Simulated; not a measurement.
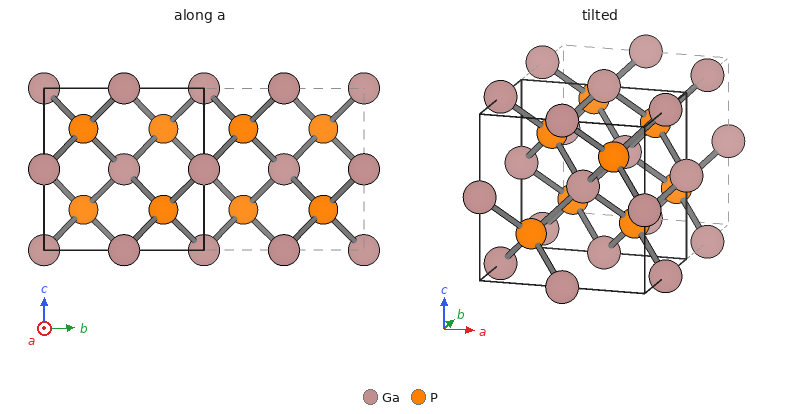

An orthographic ball-and-stick view of the structure, along the a axis and slightly off an axis. One drawn cell (a repeat of the simulation cell) is drawn solid; the view covers 1×2×1 cells.

GaP, a = 5.42 Å, b = 5.36 Å, c = 5.42 Å, α = 90.00°, β = 91.36°, γ = 90.00°.

All computed values are from DFT PBEsol, scalar-relativistic, plane waves, PAW. Settings: wavefunction cutoff 420 eV, k-points about 0.40 Å⁻¹ apart, Gaussian smearing of 0.02 eV, no spin polarisation.

Metal or not?

Answer. A semiconductor at this level, with a gap of 1.19 eV, indirect; the smallest direct gap is 1.87 eV.

Would the cell expand or shrink if it could?

Answer. The computed pressure is 1.9 GPa (compressed: it would expand). The stress isn't hydrostatic: its largest component is 3.3 GPa.

It goes back to a structure as deposited in the Crystallography Open Database. The cell was then strained or its atoms displaced on purpose. It was run through an electronic-structure code as a DFT input.

The PBEsol single point behind this (2 atoms in its input) took 7.2 s of wall time on 2 threads of Intel Xeon 6975P-C (Granite Rapids), with a peak memory of 0.48 GiB. The host was shared, so the time is rough. The program was a development build.
